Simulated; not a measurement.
**ClFGeH4Si: reading failed and doubtful runs**

3 inputs were typed for ClFGeH4Si. Each is run as it stands; the log then has to tell whether the result can be used.

Method: the settings change from run to run; program: unnamed code, Gaussian basis.

### 1 The molecule

An earlier PBE0-D4 in a triple-zeta def2 set relaxation fixed the geometry.

SMILES `F[SiH](Cl)[GeH3]`, 8 atoms, charge 0, spin multiplicity 1.

Atoms are counted from 1 here; the program's logs count them from 0.

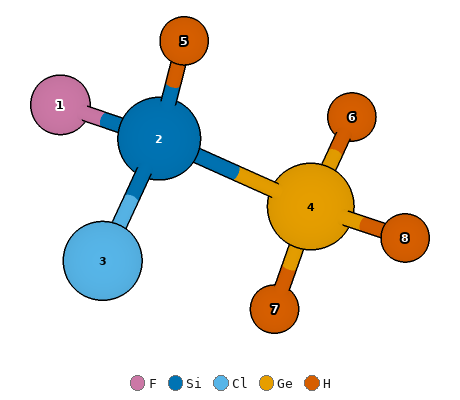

The structure; colours as in the key; atoms are numbered from 1 in the order of the file.

Geometry (Å):

| atom | x (Å) | y (Å) | z (Å) |
| --- | --- | --- | --- |
| F1 | 1.7008 | -1.2642 | 0.8408 |
| Si2 | 1.1359 | 0.0961 | 0.2254 |
| Cl3 | 2.0612 | 0.4036 | -1.5746 |
| Ge4 | -1.2087 | -0.0957 | -0.1117 |
| H5 | 1.5515 | 1.1932 | 1.1288 |
| H6 | -1.9156 | -0.3725 | 1.2238 |
| H7 | -1.4964 | -1.2403 | -1.0919 |
| H8 | -1.7363 | 1.2226 | -0.6961 |

### 2 Attempt 1

Input file in.yaml:

```yaml
crystal:
  periodic: [false, false, false]
  atoms:
    - {symbol: F, position_ang: [1.700789, -1.264156, 0.840769]}
    - {symbol: Si, position_ang: [1.135876, 0.096053, 0.225353]}
    - {symbol: Cl, position_ang: [2.061199, 0.403649, -1.574614]}
    - {symbol: Ge, position_ang: [-1.208672, -0.095690, -0.111703]}
    - {symbol: H, position_ang: [1.551528, 1.193182, 1.128771]}
    - {symbol: H, position_ang: [-1.915628, -0.372457, 1.223805]}
    - {symbol: H, position_ang: [-1.496448, -1.240315, -1.091947]}
    - {symbol: H, position_ang: [-1.736344, 1.222635, -0.696133]}
basis:
  gaussian: {orbitals: cc-pVTZ-PP}
hamiltonian: {xc: {name: SPW92}}
output: {forces: true}
```

Started as:

```console
> dft run in.yaml --threads 4 --pin off --events-out ev --progress --plain --max-ram 10444MiB
```

The program printed:

```text
Functional definition: SPW92
  name "SPW92"
  cite "Dirac, Proc. Camb. Phil. Soc. 26, 376 (1930) doi:10.1017/S0305004100016108"
  cite "Slater, Phys. Rev. 81, 385 (1951) doi:10.1103/PhysRev.81.385"
  cite "Perdew & Wang, Phys. Rev. B 45, 13244 (1992) doi:10.1103/PhysRevB.45.13244"
  exchange = slater_x
  correlation = pw_c
Error: <dir> the basis set cc-pVTZ-PP has no functions for F
```

It took 0.05 s on 4 threads of Arm Neoverse V2, shared host.

What is wrong: The program refused the input. The basis set is misnamed or doesn't suit the job. Fix: name an orbital basis set that the library holds for every element here.

### 3 Attempt 2

Input file in.yaml:

```yaml
crystal:
  periodic: [false, false, false]
  atoms:
    - {symbol: F, position_ang: [1.700789, -1.264156, 0.840769]}
    - {symbol: Si, position_ang: [1.135876, 0.096053, 0.225353]}
    - {symbol: Cl, position_ang: [2.061199, 0.403649, -1.574614]}
    - {symbol: Ge, position_ang: [-1.208672, -0.095690, -0.111703]}
    - {symbol: H, position_ang: [1.551528, 1.193182, 1.128771]}
    - {symbol: H, position_ang: [-1.915628, -0.372457, 1.223805]}
    - {symbol: H, position_ang: [-1.496448, -1.240315, -1.091947]}
    - {symbol: H, position_ang: [-1.736344, 1.222635, -0.696133]}
basis:
  gaussian: {orbitals: def2-mTZVPP}
hamiltonian: {xc: {name: TPSS}}
scf: {lower_state_search: off}
```

Launched as before.

The program printed:

```text
Error: YAML parse error: error: line 14 column 19: hamiltonian.xc: no functional is named "TPSS"; the names, which are not case-sensitive, are SVWN5, SPW92, PBE, PBE0, PBEsol, revPBE, revPBE0, RPBE, rPW86-PBE, HSE06, wPBEh, LC-wPBE, HISS, HF, BLYP, B3LYP, B3LYP5, BHLYP, CAM-B3LYP, r2SCAN, r2SCANh, r2SCAN0, r2SCAN50, B97, wB97, wB97X, wB97X-V, B97M-V, wB97M-V, B2PLYP, B2GP-PLYP, PBE0-DH, PBE-QIDH
  --> <input>:14:19
   |
12 | basis:
13 |   gaussian: {orbitals: def2-mTZVPP}
14 | hamiltonian: {xc: {name: TPSS}}
   |                   ^ hamiltonian.xc: no functional is named "TPSS"; the names, which are not case-sensitive, are SVWN5, SPW92, PBE, PBE0, PBEsol, revPBE, revPBE0, RPBE, rPW86-PBE, HSE06, wPBEh, LC-wPBE, HISS, HF, BLYP, B3LYP, B3LYP5, BHLYP, CAM-B3LYP, r2SCAN, r2SCANh, r2SCAN0, r2SCAN50, B97, wB97, wB97X, wB97X-V, B97M-V, wB97M-V, B2PLYP, B2GP-PLYP, PBE0-DH, PBE-QIDH
15 | scf: {lower_state_search: off}
   |
```

Run time: 0.05 s. Hardware: 4 threads of Arm Neoverse V2, shared host.

Diagnosis: Refused before any calculation. The method's name isn't one that the program takes here. To mend it, name a functional that the program knows.

### 4 Attempt 3

Input file in.yaml:

```yaml
crystal:
  periodic: [false, false, false]
  atoms:
    - {symbol: F, position_ang: [1.700789, -1.264156, 0.840769]}
    - {symbol: Si, position_ang: [1.135876, 0.096053, 0.225353]}
    - {symbol: Cl, position_ang: [2.061199, 0.403649, -1.574614]}
    - {symbol: Ge, position_ang: [-1.208672, -0.095690, -0.111703]}
    - {symbol: H, position_ang: [1.551528, 1.193182, 1.128771]}
    - {symbol: D, position_ang: [-1.915628, -0.372457, 1.223805]}
    - {symbol: H, position_ang: [-1.496448, -1.240315, -1.091947]}
    - {symbol: H, position_ang: [-1.736344, 1.222635, -0.696133]}
basis:
  gaussian: {orbitals: def2-mTZVPP}
hamiltonian: {xc: {name: HF}}
correlation: {method: rpa}
scf: {lower_state_search: off}
```

The command is unchanged.

The program printed:

```text
Error: YAML parse error: error: line 9 column 16: `D` is not an element symbol (H … Og, case-exact)
  --> <input>:9:16
   |
 7 |     - {symbol: Ge, position_ang: [-1.208672, -0.095690, -0.111703]}
 8 |     - {symbol: H, position_ang: [1.551528, 1.193182, 1.128771]}
 9 |     - {symbol: D, position_ang: [-1.915628, -0.372457, 1.223805]}
   |                ^ `D` is not an element symbol (H … Og, case-exact)
10 |     - {symbol: H, position_ang: [-1.496448, -1.240315, -1.091947]}
11 |     - {symbol: H, position_ang: [-1.736344, 1.222635, -0.696133]}
   |
```

It took 0.05 s on 4 threads of Arm Neoverse V2, shared host.

**Diagnosis.** Refused before any calculation. An element symbol is wrong. To mend it, correct the symbol.

### 5 Summary

| attempt | level | ended | cause | time |
| --- | --- | --- | --- | --- |
| 1 | SPW92/cc-pVTZ-PP | refused | the basis set is misnamed or doesn't suit the job | 0.05 s |
| 2 | TPSS/def2-mTZVPP | refused | the method's name isn't one that the program takes here | 0.05 s |
| 3 | RPA/def2-mTZVPP | refused | an element symbol is wrong | 0.05 s |

**Reading.** 3 refused. A refusal costs next to no computing time.
